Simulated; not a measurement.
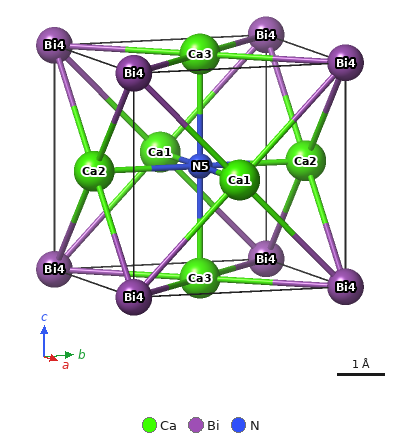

Fig. 1: The structure (ball-and-stick view of the cell of the calculation, seen slightly off an axis; atoms are numbered from 1 in the order of the input). An atom can appear more than once, as a periodic image.

# Ca3BiN: single-point calculation

Ca3BiN (5 atoms in the cell), computed with DFT PBEsol, scalar-relativistic, plane waves, PAW, no spin polarisation.

The structure derives from an entry of the Crystallography Open Database. Figures and captions count atoms from 1; the log counts them from 0 in places.

Log
```
Engine: dft, aarch64-unknown-linux-gnu
Pseudopotentials: kind: paw
Pseudopotential: Ca, paw, valence charge 10, recommended cutoff 420 eV (normal), Ca.paw
Pseudopotential: Bi, paw, valence charge 15, recommended cutoff 420 eV (normal), Bi.paw
Pseudopotential: N, paw, valence charge 5, recommended cutoff 420 eV (normal), N.paw
Functional definition: PBEsol
  exchange = pbesol_x
  correlation = pbesol_c
Crystal: 5 atoms, lattice volume = 116.815 Å³
Basis set: ecut = 520 eV, 3119 PW (Γ), exchange–correlation on 80×80×80 points (8 copies of the dense FFT grid, shifted against one another)
Bands: 30, of which v1, the nominal top of the filled ones, is band 25 counted from 1 (24 counted from 0)
Symmetry: 48 space group operations
Space group: Pm-3m (ITA 221), of the structure as read, at distance tolerance 4.9e-5 Å
k-points: 10 of 64
Non-local potential: Ca, projectors of the file, l = 0: 3, l = 1: 2, l = 2: 2
Non-local potential: Bi, projectors of the file, l = 0: 2, l = 1: 2, l = 2: 2, l = 3: 2
Non-local potential: N, projectors of the file, l = 0: 2, l = 1: 2, l = 2: 1
PAW form: soft (Blöchl's): semilocal exchange-correlation on the pseudo side does not see the compensation charge
PAW frozen core: Ca, regenerated for the run's functional, and the local potential with it (the file was generated under x = pbe(κ = 0.804, μ = 0.2195149727645171), c = pbe(β = 0.06672455060314922))
PAW frozen core: Bi, regenerated for the run's functional, and the local potential with it (the file was generated under x = pbe(κ = 0.804, μ = 0.2195149727645171), c = pbe(β = 0.06672455060314922))
PAW frozen core: N, regenerated for the run's functional, and the local potential with it (the file was generated under x = pbe(κ = 0.804, μ = 0.2195149727645171), c = pbe(β = 0.06672455060314922))
PAW one-centre angular grid: Ca, 110 points (default); XC on 64 Gauss nodes
PAW one-centre angular grid: Bi, 590 points (default); XC on 64 Gauss nodes
PAW one-centre angular grid: N, 110 points (default); XC on 64 Gauss nodes
Initial density: superposition of atomic densities (neutral atoms: chi_scale 0, normalization atom), corrected by the library's trained network
Initial wavefunctions: pseudopotential atomic-orbital guess
Functional: x = pbesol(κ = 0.804, μ = 0.12345679012345678), c = pbesol(β = 0.046)
SCF iter   1: F=—  HF=-18007.198784 eV  |F-HF|=—  |Δ(HF+E_count)|=         —  Δρ=6.61e-3  dr2=6.24e-2  ethr=1.77e-3  ⟨swp⟩=9.0  Hψ=1480  notcnv=0
preconditioner: auto → Resta (q_TF=auto, 2.368 Å⁻¹)  ε∞=2.7  [insulator: Δε(μ)=0.252 eV  Ē_g=17.580 eV  σ=0.100 eV  W_gap=0.92  n_scr=26 (ndim 8)  ℏωp=22.8 eV  f_vac=0.000  D(μ)=0.17/eV (n_scr^D=0)  ε∞_Penn≈2.7]
SCF iter   2: F=—  HF=-18007.189721 eV  |F-HF|=—  |Δ(HF+E_count)|=   9.06e-3  Δρ=3.55e-3  dr2=1.77e-2  ethr=1.25e-4  ⟨swp⟩=2.0  Hψ=476  notcnv=0  defer=4
SCF iter   3: F=—  HF=-18007.186441 eV  |F-HF|=—  |Δ(HF+E_count)|=   3.28e-3  Δρ=9.59e-4  dr2=1.11e-3  ethr=3.54e-5  ⟨swp⟩=2.0  Hψ=365  notcnv=0  defer=4
SCF iter   4: F=—  HF=-18007.186207 eV  |F-HF|=—  |Δ(HF+E_count)|=   2.33e-4  Δρ=2.10e-4  dr2=3.23e-5  ethr=2.22e-6  ⟨swp⟩=2.9  Hψ=510  notcnv=0  defer=4
SCF iter   5: F=—  HF=-18007.186247 eV  |F-HF|=—  |Δ(HF+E_count)|=   3.98e-5  Δρ=5.94e-5  dr2=5.07e-6  ethr=6.47e-8  ⟨swp⟩=2.1  Hψ=490  notcnv=0  defer=4
SCF iter   6: F=—  HF=-18007.186247 eV  |F-HF|=—  |Δ(HF+E_count)|=   6.00e-8  Δρ=1.16e-5  dr2=1.38e-7  ethr=1.01e-8  ⟨swp⟩=2.0  Hψ=371  notcnv=0  defer=4
SCF iter   7: F=-18007.186247 eV  HF=-18007.186247 eV  |F-HF|=3.60e-9  |Δ(HF+E_count)|=   6.88e-8  Δρ=3.12e-6  dr2=6.90e-9  ethr=2.00e-10  ⟨swp⟩=9.7  Hψ=1279  notcnv=0
SCF 1 converged in 7 iterations: F = -18007.186247 eV  dr2 = 6.90e-9
  greatest PAW one-centre occupation: 0.995 electrons in one spin orbital (limit 2), on the Ca atom at site 2 (counted from 0), in its partial waves of l = 0
SCF converged after 7 iterations
Free energy (F): -18007.186247 eV
Harris-Foulkes:  -18007.186247 eV  (|F-HF|=3.60e-9)
Internal energy: -18007.186045 eV  (E = F + TS)
E sigma→0 (E₀):  -18007.186146 eV
Entropy (-TS):   -0.000202 eV (-0.040 meV/atom)
Fermi energy:    9.218514 eV
--- Per-component energies (eV) ---
  E_band       = -461.746566
  E_kinetic    = 1269.084176
  E_local      = -3723.606758  (includes V_loc(G=0)·N_el)
  E_nonlocal   = 798.858483
  E_hartree    = 1213.933782
  E_xc         = -618.175353
  E_vxc        = -732.689617  (∫ρ·V_xc dr)
  E_paw        = -13142.874068  (= ΣΔE_a)
  E_vpaw       = -501.258697  (= ΣTr[D̂ρ^β])
  E_aug_tail   = -0.000160  (compensation charges beyond the density's cutoff)
  E_ewald      = -3804.880381
  E_core_change = 0.474234  (= ΣΔE_core)
  E_smearing   = -0.000202  (= −TS)
  E_closure    = -0.000000  (closes the sum)
  Σ components = -18007.186247   (vs F -18007.186247, Δ=0.00e0)
--- Forces (eV/Å), atoms counted from 1 ---
  atom   1  Ca     0.00000000    -0.00000000     0.00000000
  atom   2  Ca     0.00000000    -0.00000000     0.00000000
  atom   3  Ca    -0.00000000     0.00000000     0.00000000
  atom   4  Bi    -0.00000000     0.00000000     0.00000000
  atom   5  N      0.00000000    -0.00000000     0.00000000
  max |Σ_I F_I| component: 5.55e-29 eV/Å
--- Stress (GPa, compression-positive) ---
       -1.484937       0.000000       0.000000
        0.000000      -1.484937       0.000000
        0.000000       0.000000      -1.484937
  P = ⅓ Tr σ = -1.4849 GPa (-14.849 kbar)
--- Band table (eV; the first three rows and the last of 10) ---
  k-point 0: bands = ["-31.3038", "-31.2290", "-31.2290", "-12.8190", "-12.8190", "-12.8190", "-12.8145", "-12.8145", "-12.6029", "-12.6029", "-12.6029", "-12.4567", "-12.4567", "-12.4567", "-12.1597", "-12.1597", "-12.1597", "-3.2584", "-1.4409", "7.5134", "7.5134", "7.5134", "9.0385", "9.0385", "9.0385", "9.3883", "9.3883", "9.9652", "10.5233", "10.5233"]
  k-point 1: bands = ["-31.2942", "-31.2384", "-31.2289", "-12.8464", "-12.8464", "-12.8306", "-12.8189", "-12.8127", "-12.5763", "-12.5590", "-12.5590", "-12.4563", "-12.4563", "-12.4434", "-12.2190", "-12.1756", "-12.1756", "-3.0899", "-1.3336", "6.4551", "7.5446", "7.5446", "7.5567", "8.3777", "8.3777", "9.8060", "10.1326", "10.7252", "11.6023", "11.6023"]
  k-point 2: bands = ["-31.2787", "-31.2536", "-31.2288", "-12.8688", "-12.8688", "-12.8457", "-12.8189", "-12.8107", "-12.5373", "-12.4893", "-12.4893", "-12.4863", "-12.4863", "-12.4311", "-12.2903", "-12.1920", "-12.1920", "-2.9109", "-1.2212", "5.7115", "6.8483", "7.7562", "7.7562", "7.7828", "7.7828", "10.4307", "11.0000", "11.0295", "11.8501", "12.2658"]
  k-point 9: bands = ["-31.2531", "-31.2531", "-31.2531", "-12.8202", "-12.8202", "-12.8202", "-12.8077", "-12.8077", "-12.6962", "-12.6429", "-12.6429", "-12.6429", "-12.3474", "-12.3474", "-12.3474", "-12.0683", "-12.0683", "-2.2968", "-1.0816", "6.2758", "6.2758", "6.2758", "6.9456", "6.9456", "6.9456", "11.0198", "11.0198", "11.0198", "12.2950", "12.3316"]
```

This output came from the following input.

Input file
```yaml
crystal:
  lattice:
    - [4.8884, 0.0, 0.0]
    - [0.0, 4.8884, 0.0]
    - [0.0, 0.0, 4.8884]
  atoms:
    - { symbol: Ca, position: [0.0, 0.5, 0.5] }
    - { symbol: Ca, position: [0.5, 0.0, 0.5] }
    - { symbol: Ca, position: [0.5, 0.5, 0.0] }
    - { symbol: Bi, position: [0.0, 0.0, 0.0] }
    - { symbol: "N", position: [0.5, 0.5, 0.5] }
basis:
  ecutwfc: 520.0
kpoints:
  mp_grid: { grid: [4, 4, 4] }
hamiltonian:
  xc: pbesol
scf:
  occupations: { method: gaussian, width: 0.1 }
output:
  forces: true
  stress: true
  eigenvalues: true
```

Launched with:
```bash
dft run input.yaml --threads 1 --pin off --max-ram 1536MiB --backend cpu --events-out ev --progress --plain --runs-dir out
```

Summary

```json
{"quantity": "outcome", "value": "converged"}
{"quantity": "space group (tolerance 0.01 Å)", "value": "Pm-3m (221)"}
{"quantity": "electrons treated", "value": "50"}
{"quantity": "free energy", "value": "−18007.1862 eV"}
{"quantity": "Fermi energy", "value": "9.219 eV"}
{"quantity": "gap on the k-point mesh", "value": "0.35 eV"}
{"quantity": "pressure", "value": "−1.48 GPa"}
{"quantity": "largest force (length of the vector)", "value": "under 0.001 eV/Å"}
{"quantity": "hardware", "value": "1 thread of Arm Neoverse N1, 54 GiB of memory available, shared host"}
{"quantity": "wall time", "value": "6.8 s"}
{"quantity": "peak memory", "value": "0.38 GiB"}
```

Spin–orbit coupling is left out, which matters for Bi.
